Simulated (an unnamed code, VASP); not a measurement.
## Cross-check of ZnO (zincite) between VASP and the unnamed code

Wanted: the spread between two codes on one cell, functional and k mesh.

Main program and level: unnamed code; plane waves, with VASP 6.6.1 beside it; zone-centre phonons at LDA and relaxation of cell and atoms at r2SCAN.

## (1) Starting point

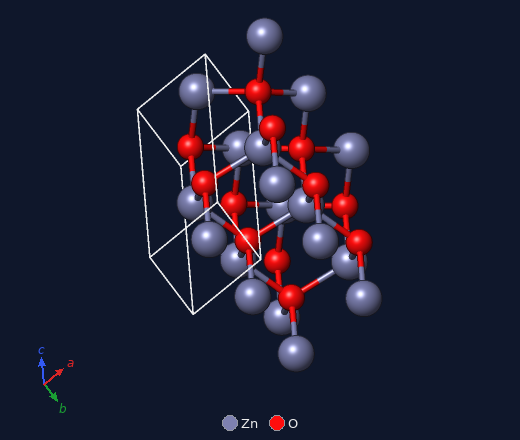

The cell as given, from a free direction (zinc blue, oxygen red). 2×3×1 cells are drawn. Some periodic images of atoms are drawn too.

## (2) VASP: zone-centre phonons, LDA

Second derivatives magnify differences that forces hide, and they need a tight electronic threshold.

Lines of VASP's logs that name or quote its potential files are left out.

INCAR reads:

```
SYSTEM = ZnO
PREC = Accurate
ENCUT = 560
EDIFF = 1E-08
NELM = 100
ISMEAR = 0
SIGMA = 0.03
LREAL = .FALSE.
ALGO = Normal
GGA = CA
NBANDS = 24
LORBIT = 11
LWAVE = .FALSE.
LCHARG = .FALSE.
KPAR = 8
IBRION = 8
LEPSILON = .TRUE.
LPEAD = .TRUE.
ISIF = 2
```

POSCAR reads:

```
ZnO
1.0
    3.2264570841      0.0000000000      0.0000000000
   -1.6132285421      2.7941937991      0.0000000000
    0.0000000000      0.0000000000      5.2163915975
Zn O
2 2
Direct
    0.6666666667      0.3333333333      0.0002688310
    0.3333333333      0.6666666667      0.5002688310
    0.3333333333      0.6666666667      0.8787411690
    0.6666666667      0.3333333333      0.3787411690
```

KPOINTS reads:

```
Automatic mesh
0
Gamma
12 12 8
0 0 0
```

PAW data sets: Zn and O (LDA family, release 64).

Launch:

```
$ mpirun -np 8 vasp_std
```

Numbers of over 12 decimals in the logs are rounded to 6 here.

Log:

```text
[banner, memory and clock lines left out]
running    8 mpi-ranks, on    1 nodes
 distrk:  each k-point on    1 cores,    8 groups
 distr:  one band on    1 cores,    1 groups

 POSCAR found type information on POSCAR ZnO
 POSCAR found :  2 types and       4 ions
|                                                                             |
|           W    W    AA    RRRRR   N    N  II  N    N   GGGG   !!!           |
|           W    W   A  A   R    R  NN   N  II  NN   N  G    G  !!!           |
|           W    W  A    A  R    R  N N  N  II  N N  N  G       !!!           |
|           W WW W  AAAAAA  RRRRR   N  N N  II  N  N N  G  GGG   !            |
|           WW  WW  A    A  R   R   N   NN  II  N   NN  G    G                |
|           W    W  A    A  R    R  N    N  II  N    N   GGGG   !!!           |
|                                                                             |
|     For optimal performance we recommend to set                             |
|       NCORE = 2 up to number-of-cores-per-socket                            |
|     NCORE specifies how many cores store one orbital (NPAR=cpu/NCORE).      |
|     This setting can greatly improve the performance of VASP for DFT.       |
|     The default, NCORE=1 might be grossly inefficient on modern             |
|     multi-core architectures or massively parallel machines. Do your        |
|     Unfortunately you need to use the default for GW and RPA                |
|     calculations (for HF NCORE is supported but not extensively tested      |
|     yet).                                                                   |
|                                                                             |

 LDA part: xc-table for (Slater(with rela. corr.)+CA(PZ))
 , standard interpolation
 POSCAR, INCAR and KPOINTS ok, starting setup
 FFT: planning ... GRIDC
 FFT: planning ... GRID_SOFT
 FFT: planning ... GRID
 WAVECAR not read
 entering main loop
       N       E                     dE             d eps       ncg     rms          rms(c)
DAV:   1     0.292355878864E+03    0.29236E+03   -0.19423E+04  4592   0.231E+03
DAV:   2     0.514638827610E+01   -0.28721E+03   -0.27242E+03  4920   0.441E+02
DAV:   3    -0.237236062980E+02   -0.28870E+02   -0.28633E+02  5320   0.145E+02
DAV:   4    -0.241982657961E+02   -0.47466E+00   -0.47437E+00  5176   0.195E+01
DAV:   5    -0.242012248574E+02   -0.29591E-02   -0.29590E-02  5288   0.150E+00    0.147E+01
DAV:   6    -0.210773163594E+02    0.31239E+01   -0.84295E+00  7952   0.667E+01    0.937E+00
DAV:   7    -0.212052697128E+02   -0.12795E+00   -0.24807E+00  4824   0.177E+01    0.550E+00
DAV:   8    -0.211946615205E+02    0.10608E-01   -0.67954E-01  6104   0.753E+00    0.169E+00
DAV:   9    -0.211407930089E+02    0.53869E-01   -0.12759E-01  6904   0.703E+00    0.341E-01
DAV:  10    -0.211430844774E+02   -0.22915E-02   -0.40869E-02  4600   0.145E+00    0.982E-02
DAV:  11    -0.211430069004E+02    0.77577E-04   -0.63292E-04  6000   0.296E-01    0.224E-02
DAV:  12    -0.211430055486E+02    0.13518E-05   -0.66517E-05  5224   0.245E-01    0.749E-03
DAV:  13    -0.211430080013E+02   -0.24527E-05   -0.95361E-06  7288   0.750E-02    0.124E-02
DAV:  14    -0.211430058191E+02    0.21822E-05   -0.49270E-06  5368   0.197E-02    0.305E-03
DAV:  15    -0.211430057965E+02    0.22599E-07   -0.45602E-07  4888   0.541E-03    0.169E-03
DAV:  16    -0.211430057540E+02    0.42577E-07   -0.99816E-08  5608   0.260E-03    0.462E-04
DAV:  17    -0.211430057473E+02    0.66702E-08   -0.11355E-08  2648   0.166E-03
   1 F= -.21143006E+02 E0= -.21143006E+02  d E =-.614896E-16
 Linear response reoptimize wavefunctions to high precision
DAV:   1    -0.211430057469E+02    0.40382E-09   -0.12620E-08  4832   0.139E-03
DAV:   2    -0.211430057469E+02   -0.72760E-11   -0.10972E-10  2424   0.875E-05
 Linear response to external field (no local field effect), progress :
  Direction:   1
       N       E                     dE             d eps       ncg     rms          rms(c)
RMM:   1    -0.423637764295E+00   -0.42364E+00   -0.17429E+00  4724   0.478E+00
RMM:   2    -0.492804155880E+00   -0.69166E-01   -0.16430E-02  4755   0.118E+00
RMM:   3    -0.494552183766E+00   -0.17480E-02   -0.17101E-03  4823   0.196E-01
RMM:   4    -0.494572491074E+00   -0.20307E-04   -0.47426E-05  5101   0.318E-02
RMM:   5    -0.494573325566E+00   -0.83449E-06   -0.34240E-06  5128   0.569E-03
RMM:   6    -0.494573350544E+00   -0.24978E-07   -0.27322E-07  4508   0.116E-03
RMM:   7    -0.494573347538E+00    0.30058E-08   -0.98814E-09  1403   0.244E-04
 change of polarisation eV/A/(eV/A) component  1 :     0.989    -0.314    -0.141
 dielectric tensor                  component  1 :     4.806    -1.207    -0.542
 Linear response to external field (no local field effect), progress :
[...]
Direction:   1
       N       E                     dE             d eps       ncg     rms          rms(c)
RMM:   1    -0.476890654297E+00   -0.47689E+00   -0.19883E+00 15640   0.477E+00
RMM:   2    -0.552071114847E+00   -0.75180E-01   -0.17561E-02 15999   0.117E+00    0.111E+00
RMM:   3    -0.542376064013E+00    0.96951E-02   -0.64681E-03 22131   0.540E-01    0.620E-01
RMM:   4    -0.551770433373E+00   -0.93944E-02   -0.91535E-03 25650   0.651E-01    0.463E-02
[...]
RMM:   8    -0.561941769942E+00   -0.38684E-04    0.95510E-08  8060   0.199E-03    0.256E-04
RMM:   9    -0.561941634248E+00    0.13569E-06    0.36308E-08  7930   0.386E-04    0.122E-04
RMM:  10    -0.561940633678E+00    0.10006E-05    0.16549E-08  6459   0.135E-04    0.156E-05
RMM:  11    -0.561941540188E+00   -0.90651E-06    0.18666E-09  3543   0.451E-05    0.622E-06
 change of polarisation eV/A/(eV/A) component  3 :    -0.139    -0.104     1.082
 dielectric tensor                  component  3 :    -0.534    -0.400     5.164
 Linear response DOF=           4
 Linear response progress:
  Degree of freedom:   1/  4
       N       E                     dE             d eps       ncg     rms          rms(c)
RMM:   1    -0.210894455918E+00   -0.21089E+00    0.24591E-02 49697   0.252E+00
RMM:   2    -0.209297022376E+00    0.15974E-02   -0.40207E-03 41176   0.603E-01    0.202E-01
RMM:   3    -0.209012197186E+00    0.28483E-03   -0.17705E-04 48696   0.965E-02    0.120E-01
RMM:   4    -0.208555534041E+00    0.45666E-03   -0.16477E-05 48033   0.356E-02    0.383E-03
RMM:   5    -0.208541304765E+00    0.14229E-04   -0.71741E-07 50461   0.570E-03    0.126E-03
RMM:   6    -0.208537316577E+00    0.39882E-05   -0.79117E-08 47456   0.170E-03    0.295E-04
RMM:   7    -0.208536466558E+00    0.85002E-06   -0.24569E-08 50513   0.448E-04    0.725E-05
RMM:   8    -0.208536103994E+00    0.36256E-06    0.37757E-08 50132   0.754E-05    0.222E-05
RMM:   9    -0.208536151079E+00   -0.47086E-07    0.18036E-08 50741   0.281E-05    0.455E-06
RMM:  10    -0.208536174194E+00   -0.23115E-07    0.10943E-08 47297   0.686E-06    0.110E-06
RMM:  11    -0.208536177232E+00   -0.30373E-08    0.11360E-09 28156   0.260E-06    0.579E-07
 first order change of Fermi-energy  -0.73958E-05
 force on displaced ion       1 direction 1 :  -7.515   0.000   0.000
 Born effective charge ion    1 direction 1 :   2.089  -0.000  -0.000
 Linear response progress:
  Degree of freedom:   2/  4
       N       E                     dE             d eps       ncg     rms          rms(c)
RMM:   1    -0.221772948121E+00   -0.22177E+00    0.26628E-02 11262   0.258E+00
RMM:   2    -0.218236808275E+00    0.35361E-02   -0.36769E-03  9229   0.660E-01    0.197E-01
RMM:   3    -0.217854217382E+00    0.38259E-03   -0.30237E-04 10470   0.128E-01    0.120E-01
RMM:   4    -0.217377729332E+00    0.47649E-03   -0.24831E-04 10775   0.886E-02    0.354E-02
RMM:   5    -0.217245487824E+00    0.13224E-03    0.11930E-05  9805   0.255E-02    0.545E-03
RMM:   6    -0.217255234920E+00   -0.97471E-05   -0.32357E-05 11379   0.733E-03    0.269E-03
RMM:   7    -0.217256000673E+00   -0.76575E-06    0.70598E-06 10196   0.356E-03    0.727E-04
RMM:   8    -0.217257119651E+00   -0.11190E-05   -0.12182E-07 11341   0.106E-03    0.220E-04
RMM:   9    -0.217257382018E+00   -0.26237E-06   -0.51989E-07 11133   0.304E-04    0.597E-05
RMM:  10    -0.217257546250E+00   -0.16423E-06   -0.10144E-07 10466   0.103E-04    0.180E-05
RMM:  11    -0.217257524358E+00    0.21892E-07   -0.56477E-08 11490   0.403E-05    0.345E-06
RMM:  12    -0.217257426367E+00    0.97992E-07   -0.10378E-07 11078   0.848E-06    0.137E-06
RMM:  13    -0.217257572993E+00   -0.14663E-06    0.65783E-09  9110   0.350E-06    0.322E-07
RMM:  14    -0.217257536853E+00    0.36141E-07   -0.95660E-10  5486   0.188E-06    0.166E-07
RMM:  15    -0.217257499363E+00    0.37490E-07    0.26213E-09  5568   0.186E-06    0.388E-08
 first order change of Fermi-energy   0.29483E+00
 force on displaced ion       1 direction 3 :  -0.000  -0.000 -11.387
 Born effective charge ion    1 direction 3 :   0.000   0.000   2.146
 Linear response progress:
  Degree of freedom:   3/  4
       N       E                     dE             d eps       ncg     rms          rms(c)
RMM:   1    -0.359399591387E+00   -0.35940E+00    0.55355E-01 61817   0.417E+00
RMM:   2    -0.350938691370E+00    0.84609E-02   -0.10479E-02 40042   0.106E+00    0.219E-01
RMM:   3    -0.352074752226E+00   -0.11361E-02   -0.93121E-04 46668   0.235E-01    0.122E-01
RMM:   4    -0.353358325615E+00   -0.12836E-02   -0.29126E-04 40806   0.109E-01    0.158E-02
RMM:   5    -0.353353986384E+00    0.43392E-05   -0.13111E-05 49180   0.261E-02    0.350E-03
RMM:   6    -0.353277073838E+00    0.76913E-04   -0.79161E-07 41281   0.634E-03    0.977E-04
RMM:   7    -0.353275533569E+00    0.15403E-05   -0.13046E-07 49728   0.178E-03    0.359E-04
RMM:   8    -0.353273660689E+00    0.18729E-05    0.39951E-09 49548   0.366E-04    0.684E-05
RMM:   9    -0.353272608676E+00    0.10520E-05   -0.10347E-09 44065   0.938E-05    0.207E-05
RMM:  10    -0.353272914987E+00   -0.30631E-06    0.25854E-09 44951   0.415E-05    0.615E-06
RMM:  11    -0.353273103259E+00   -0.18827E-06    0.28556E-09 47967   0.193E-05    0.351E-06
RMM:  12    -0.353273100551E+00    0.27086E-08    0.27341E-10 43756   0.668E-06    0.662E-07
 first order change of Fermi-energy  -0.72436E-04
 force on displaced ion       3 direction 1 :  -8.116   0.000   0.000
 Born effective charge ion    3 direction 1 :  -2.090   0.000   0.000
 Linear response progress:
  Degree of freedom:   4/  4
       N       E                     dE             d eps       ncg     rms          rms(c)
RMM:   1    -0.378552915323E+00   -0.37855E+00    0.55521E-01 13881   0.411E+00
RMM:   2    -0.369097956745E+00    0.94550E-02   -0.10561E-02  8845   0.108E+00    0.307E-01
RMM:   3    -0.370059375993E+00   -0.96142E-03   -0.13215E-03  9581   0.270E-01    0.156E-01
RMM:   4    -0.371104505259E+00   -0.10451E-02   -0.39717E-04  9155   0.126E-01    0.358E-02
RMM:   5    -0.371222064824E+00   -0.11756E-03   -0.26340E-05 10749   0.310E-02    0.100E-02
RMM:   6    -0.371113253368E+00    0.10881E-03   -0.51320E-06  9618   0.163E-02    0.178E-03
RMM:   7    -0.371130951743E+00   -0.17698E-04   -0.19718E-06 10127   0.449E-03    0.606E-04
RMM:   8    -0.371133379133E+00   -0.24274E-05   -0.26948E-07 10070   0.135E-03    0.380E-04
RMM:   9    -0.371128957091E+00    0.44220E-05    0.13916E-08  9850   0.429E-04    0.541E-05
RMM:  10    -0.371128313127E+00    0.64396E-06    0.27280E-09 10617   0.145E-04    0.282E-05
RMM:  11    -0.371128664294E+00   -0.35117E-06   -0.10008E-08  9819   0.501E-05    0.753E-06
RMM:  12    -0.371128654390E+00    0.99044E-08   -0.81238E-10 10136   0.173E-05    0.288E-06
 first order change of Fermi-energy  -0.29495E+00
 force on displaced ion       3 direction 3 :   0.000   0.000 -11.520
 Born effective charge ion    3 direction 3 :   0.000  -0.000  -2.145
 Born effective charges drift removed
 Linear response finished
```

(Part 1 of 3 ends here.)

[Lines on the potential files, build, host, timing and source positions are cut from VASP's logs without a mark.]

[Logs are printed without paths, hosts, clocks, repeated set-up lines and the standing remarks that a program may print on its own settings, such as how far it seeks lower states.]

[Hosts, paths, dates, database ids (printed as entryN), source tags and the programs' standing remarks are cut or masked in the printed files.]
